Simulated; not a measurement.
# Bands of RbNO₃ along high-symmetry lines, by element

RbNO₃ (space group R3m, No. 160); a = 5.639 Å and c = 10.381 Å. A PBEsol calculation by the program (a plane-wave cutoff of 420 eV and 6 × 6 × 6 k-points). The size of the dots shows how much of each state lies on each element, as shares of the weight projected on atoms.

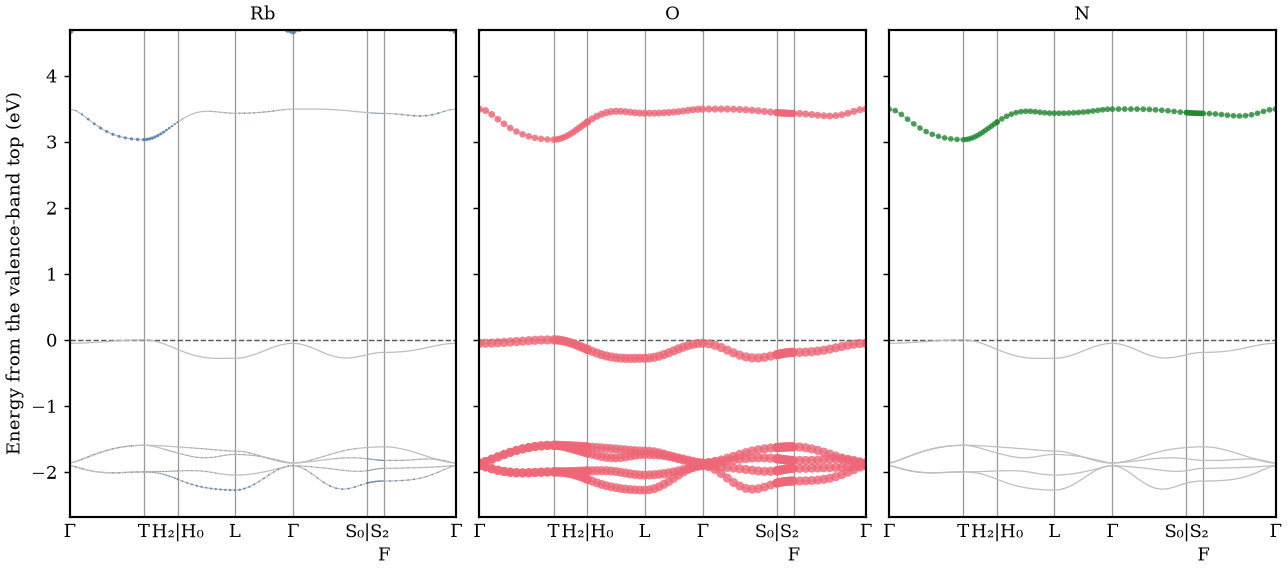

At the valence-band top, at T, nearly all of the weight lies on O. At the conduction-band bottom, at T, 50 % of the weight lies on O, 36 % on N and 14 % on Rb. Both band edges lie at T on this path. The gap is 3.03 eV and direct on this path, to within 0.01 eV. Gaps from PBEsol tend to fall short of measured ones, often by a third or more. The run says nothing on whether this crystal structure is the stable one.

Run time: 28 s on 2 threads of Arm Neoverse V1, shared host (SCF, bands and DOS, PBEsol, RbNO3, 5 atoms, k-mesh 6×6×6, cutoff 420 eV, dense mesh 10×10×10).
